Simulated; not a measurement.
**Single-point calculation, with input and output: Al3Ru2**

Al3Ru2 (I4/mmm, 10 atoms in the cell), computed with DFT, PBEsol, plane waves, PAW, no spin polarisation.

The structure derives from a Materials Project entry. Figures and captions count atoms from 1; the log counts them from 0 in places.

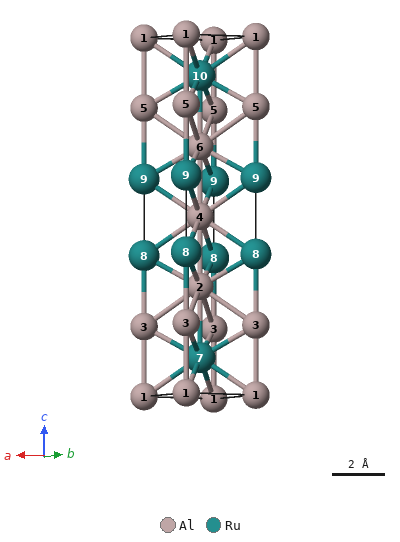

The input geometry (ball-and-stick view of the cell of the calculation, seen at an oblique angle; atoms are numbered from 1 in the order of the input).

### Summary

```json
{"quantity": "outcome", "value": "converged"}
{"quantity": "space group (tolerance 0.01 Å)", "value": "I4/mmm (139)"}
{"quantity": "electrons treated", "value": "82"}
{"quantity": "free energy", "value": "−26419.7437 eV"}
{"quantity": "Fermi energy", "value": "14.078 eV"}
{"quantity": "gap on the k-point mesh", "value": "none (metallic)"}
{"quantity": "pressure", "value": "−6.87 GPa"}
{"quantity": "largest force (length of the vector)", "value": "under 0.001 eV/Å"}
{"quantity": "hardware", "value": "1 thread of Intel Xeon (Sapphire Rapids), 64 GiB of memory available, shared host"}
{"quantity": "wall time", "value": "34 s"}
{"quantity": "peak memory", "value": "0.65 GiB"}
```

Settings chosen away from the usual ones: scf.convergence.dr2_threshold set to 0.0001; scf.lower_state_search set to off; scf.eigensolver.kind set to davidson; basis.precision set to f64. These settings are looser than, or depart from, a standard set-up, so the numbers are not reference values for this system. Warnings of the run: the SCF threshold is loose for the printed forces; the SCF threshold is looser than advised for the printed stress.

### Input file
```yaml
crystal:
  lattice:
    - [3.1655636821, 0.0, 0.0]
    - [0.0, 3.1655636821, 0.0]
    - [0.0, 0.0, 13.956860891]
  atoms:
    - { symbol: Al, position: [0.0, 0.0, 0.0] }
    - { symbol: Al, position: [0.5, 0.5, 0.3047433163] }
    - { symbol: Al, position: [0.0, 0.0, 0.1952566837] }
    - { symbol: Al, position: [0.5, 0.5, 0.5] }
    - { symbol: Al, position: [0.0, 0.0, 0.8047433163] }
    - { symbol: Al, position: [0.5, 0.5, 0.6952566837] }
    - { symbol: Ru, position: [0.5, 0.5, 0.1067449654] }
    - { symbol: Ru, position: [0.0, 0.0, 0.3932550346] }
    - { symbol: Ru, position: [0.0, 0.0, 0.6067449654] }
    - { symbol: Ru, position: [0.5, 0.5, 0.8932550346] }
basis:
  ecutwfc: 420
  precision: f64
kpoints:
  mp_grid: { grid: [12, 12, 4] }
hamiltonian:
  xc: pbesol
scf:
  occupations: { method: gaussian, width: 0.1 }
  convergence: { dr2_threshold: 0.0001 }
  lower_state_search: "off"
  eigensolver: { kind: davidson }
output:
  forces: true
  eigenvalues: true
  stress: true
```

Run as:
```bash
dft run input.yaml --threads 1 --pin off --max-ram 2560MiB --backend cpu --events-out ev --progress --plain --runs-dir out
```

### The program's output
```
Warning: scf.convergence.dr2_threshold = 1e-4 eV is looser than this run's default, which is 1e-7 eV or tighter. The error in the forces grows as the threshold's square root, so leave the key out unless less accurate forces are enough
Warning: output.stress: scf.convergence.dr2_threshold = 1e-4 eV is looser than the 1e-9 eV advised for a printed stress (1e-10 eV for each atom of the cell: 10). What an SCF threshold leaves in a stress goes as its square root, and in the free energy as the threshold itself, and one threshold admits the most on a small cell: of the crystals measured, under no hybrid functional and no lock of the moments, on runs that ended without the residual-converged pass, on stresses that held no estimate of that error, the worst erred by over 100 MPa in a component at 1e-7 eV an atom and by under 5 at 1e-10. Set scf.convergence.dr2_threshold to 1e-9 eV or tighter. The threshold is an SCF's pass mark: one that does not reach it within its budget of iterations ends unconverged, or closes short of it on a stop that the run arms, and scf.convergence.dr2_threshold's page says what that costs each kind of run
Engine: dft, x86_64-unknown-linux-gnu
Pseudopotentials: kind: paw
Pseudopotential: Al, paw, valence charge 3, recommended cutoff 420 eV (normal), Al.paw
Pseudopotential: Ru, paw, valence charge 16, recommended cutoff 420 eV (normal), Ru.paw
Functional definition: PBEsol
  exchange = pbesol_x
  correlation = pbesol_c
Crystal: 10 atoms, lattice volume = 139.859 Å³
Basis set: ecut = 420 eV, 2759 PW (Γ), exchange–correlation on 48×48×192 points (8 copies of the dense FFT grid, shifted against one another)
Bands: 51, of which v1, the nominal top of the filled ones, is band 41 counted from 1 (40 counted from 0)
Symmetry: 32 space group operations
Space group: I4/mmm (ITA 139), of the structure as read, at distance tolerance 5.2e-5 Å
k-points: 84 of 576
Non-local potential: Al, projectors of the file, l = 0: 2, l = 1: 2, l = 2: 1
Non-local potential: Ru, projectors of the file, l = 0: 3, l = 1: 2, l = 2: 2, l = 3: 1
PAW form: soft (Blöchl's): semilocal exchange-correlation on the pseudo side does not see the compensation charge
PAW frozen core: Al, regenerated for the run's functional, and the local potential with it (the file was generated under x = pbe(κ = 0.804, μ = 0.2195149727645171), c = pbe(β = 0.06672455060314922))
PAW frozen core: Ru, regenerated for the run's functional, and the local potential with it (the file was generated under x = pbe(κ = 0.804, μ = 0.2195149727645171), c = pbe(β = 0.06672455060314922))
PAW one-centre angular grid: Al, 110 points (default); XC on 64 Gauss nodes
PAW one-centre angular grid: Ru, 590 points (default); XC on 64 Gauss nodes
Initial density: superposition of atomic densities (neutral atoms: chi_scale 0, normalization atom), corrected by the library's trained network
Initial wavefunctions: pseudopotential atomic-orbital guess
Functional: x = pbesol(κ = 0.804, μ = 0.12345679012345678), c = pbesol(β = 0.046)
SCF iter   1: F=—  HF=-26419.750321 eV  |F-HF|=—  |Δ(HF+E_count)|=         —  Δρ=5.05e-3  dr2=5.61e-2  ethr=1.77e-3  ⟨swp⟩=9.4  Hψ=18967  notcnv=1
preconditioner: auto → Kerker (q_TF=auto, 2.496 Å⁻¹)  [metal: Δε(μ)=0.005 eV  Ē_g=6.166 eV  σ=0.100 eV  W_gap=0.03  n_scr=38 (ndim 8)  ℏωp=22.2 eV  f_vac=0.000  D(μ)=3.81/eV (n_scr^D=28)]
SCF iter   2: F=—  HF=-26419.745947 eV  |F-HF|=—  |Δ(HF+E_count)|=   4.37e-3  Δρ=2.37e-3  dr2=1.61e-2  ethr=6.84e-5  ⟨swp⟩=5.3  Hψ=9532  notcnv=0  defer=52
iter 3 solved again at ethr=9.04e-7 eV; its pass at ethr=1.97e-5 eV (dr2=7.41e-4 eV) is discarded
SCF iter   3: F=—  HF=-26419.743881 eV  |F-HF|=—  |Δ(HF+E_count)|=   2.07e-3  Δρ=4.82e-4  dr2=6.81e-4  ethr=9.04e-7  ⟨swp⟩=4.0  Hψ=17841  notcnv=0  defer=3
SCF iter   4: F=—  HF=-26419.743722 eV  |F-HF|=—  |Δ(HF+E_count)|=   1.59e-4  Δρ=1.18e-4  dr2=5.54e-5  ethr=8.31e-7  ⟨swp⟩=3.1  Hψ=8304  notcnv=0  defer=4
iter 5 did not close the SCF: its close was put off for the readings that it lacked (scf_convergence_deferred on its scf_iter line)
SCF iter   5: F=-26419.743715 eV  HF=-26419.743716 eV  |F-HF|=1.39e-6  |Δ(HF+E_count)|=   5.47e-6  Δρ=3.57e-5  dr2=2.05e-6  ethr=6.75e-8  ⟨swp⟩=4.2  Hψ=9832  notcnv=0  defer=3
SCF iter   6: F=-26419.743716 eV  HF=-26419.743716 eV  |F-HF|=7.50e-8  |Δ(HF+E_count)|=   4.79e-7  Δρ=7.96e-6  dr2=1.10e-7  ethr=2.50e-9  ⟨swp⟩=3.4  Hψ=9527  notcnv=0  defer=3
the search or the solves at the SCF's close seem to have found levels that the self-consistency loop had missed (the run counts 5). By its estimate they hold under 1e-12 electrons; where the run keeps them, the occupations were computed again with them
SCF 1 converged in 6 iterations: F = -26419.743716 eV  dr2 = 1.10e-7
  Residual-converged pass: ⟨swp⟩=2.0  Hψ=6267  notcnv=0  max |occ|·‖R‖ = 2.0e-4 eV (tolerance 2.1e-4 eV)  dr2=1.14e-7  dr2_onsite=5.37e-9  max |Δocc| = 2.5e-9
  greatest PAW one-centre occupation: 0.999 electrons in one spin orbital (limit 2), on the Ru atom at site 9 (counted from 0), in its partial waves of l = 0
SCF converged after 6 iterations
Free energy (F): -26419.743716 eV
Harris-Foulkes:  -26419.743716 eV  (|F-HF|=7.50e-8)
Internal energy: -26419.724514 eV  (E = F + TS)
E sigma→0 (E₀):  -26419.734115 eV
Entropy (-TS):   -0.019202 eV (-1.920 meV/atom)
Fermi energy:    14.077946 eV
--- Per-component energies (eV) ---
  E_band       = -582.006604
  E_kinetic    = 2214.958092
  E_local      = -8190.073336  (includes V_loc(G=0)·N_el)
  E_nonlocal   = 1444.746451
  E_hartree    = 3001.892533
  E_xc         = -1001.000737
  E_vxc        = -1138.378604  (∫ρ·V_xc dr)
  E_paw        = -16330.287006  (= ΣΔE_a)
  E_vpaw       = -917.030492  (= ΣTr[D̂ρ^β])
  E_aug_tail   = -0.000790  (compensation charges beyond the density's cutoff)
  E_ewald      = -7561.087739
  E_core_change = 1.128018  (= ΣΔE_core)
  E_smearing   = -0.019202  (= −TS)
  E_closure    = -0.000000  (closes the sum)
  Σ components = -26419.743716   (vs F -26419.743716, Δ=0.00e0)
--- Forces (eV/Å), atoms counted from 1 ---
  atom   1  Al    -0.00000000     0.00000000     0.00000000
  atom   2  Al    -0.00000000     0.00000000     0.00006789
  atom   3  Al     0.00000000     0.00000000    -0.00006789
  atom   4  Al    -0.00000000     0.00000000     0.00000000
  atom   5  Al    -0.00000000     0.00000000     0.00006789
  atom   6  Al     0.00000000     0.00000000    -0.00006789
  atom   7  Ru     0.00000000     0.00000000     0.00007275
  atom   8  Ru    -0.00000000    -0.00000000    -0.00007275
  atom   9  Ru     0.00000000     0.00000000     0.00007275
  atom  10  Ru    -0.00000000    -0.00000000    -0.00007275
  max |Σ_I F_I| component: 1.84e-18 eV/Å
--- Stress (GPa, compression-positive) ---
      -10.297547       0.000000       0.000000
        0.000000     -10.297547       0.000000
        0.000000       0.000000      -0.000437
  P = ⅓ Tr σ = -6.8652 GPa (-68.652 kbar)
--- Band table (eV; the first three rows and the last of 84) ---
  k-point 0: bands = ["-57.7645", "-57.7645", "-57.7565", "-57.7564", "-27.8131", "-27.8131", "-27.8130", "-27.8130", "-27.8109", "-27.8089", "-27.8037", "-27.8037", "-27.8036", "-27.8036", "-27.7059", "-27.7039", "3.9434", "4.4600", "5.2020", "6.9995", "7.1345", "9.0984", "10.3099", "10.6184", "10.6652", "10.7803", "11.0499", "11.1894", "12.3661", "12.3661", "12.5302", "12.6383", "12.6383", "12.9875", "13.1414", "13.1414", "13.5835", "13.5835", "13.6343", "13.6572", "13.7754", "13.7996", "16.6632", "17.7806", "17.7957", "17.7957", "19.0334", "19.0334", "19.2468", "19.4626", "19.4626"]
  k-point 1: bands = ["-57.7645", "-57.7645", "-57.7565", "-57.7564", "-27.8131", "-27.8131", "-27.8130", "-27.8130", "-27.8106", "-27.8092", "-27.8037", "-27.8037", "-27.8036", "-27.8036", "-27.7056", "-27.7042", "3.9911", "4.3283", "5.4212", "6.4415", "7.7190", "8.8686", "10.3886", "10.5914", "10.6780", "10.7572", "11.0766", "11.1730", "12.3938", "12.3938", "12.5771", "12.5771", "12.6115", "12.9340", "13.2257", "13.2257", "13.5289", "13.5289", "13.6372", "13.6533", "13.7795", "13.7965", "16.7483", "17.4599", "17.9041", "17.9041", "18.6478", "18.6478", "19.7230", "19.7389", "19.9161"]
  k-point 2: bands = ["-57.7645", "-57.7645", "-57.7564", "-57.7564", "-27.8130", "-27.8130", "-27.8130", "-27.8130", "-27.8099", "-27.8099", "-27.8036", "-27.8036", "-27.8036", "-27.8036", "-27.7049", "-27.7049", "4.1287", "4.1287", "5.8807", "5.8807", "8.3464", "8.3464", "10.5110", "10.5110", "10.7131", "10.7131", "11.1293", "11.1293", "12.4717", "12.4717", "12.4717", "12.4717", "12.7866", "12.7866", "13.3891", "13.3891", "13.3891", "13.3891", "13.6448", "13.6448", "13.7885", "13.7885", "17.0186", "17.0186", "18.2067", "18.2067", "18.2067", "18.2067", "19.8675", "19.8675", "20.5684"]
  k-point 83: bands = ["-57.7501", "-57.7501", "-57.7422", "-57.7422", "-27.9150", "-27.9150", "-27.9150", "-27.9150", "-27.9038", "-27.9038", "-27.9038", "-27.9038", "-27.7855", "-27.7855", "-27.6845", "-27.6845", "7.9567", "7.9567", "8.6945", "8.6945", "9.6999", "9.6999", "9.6999", "9.6999", "10.8675", "10.8675", "10.8675", "10.8675", "11.1756", "11.1756", "12.1360", "12.1360", "12.8087", "12.8087", "12.8087", "12.8087", "14.7466", "14.7466", "14.8679", "14.8679", "14.9257", "14.9257", "15.3968", "15.3968", "15.3968", "15.3968", "15.7772", "15.7772", "17.4890", "17.4890", "17.8226"]
```
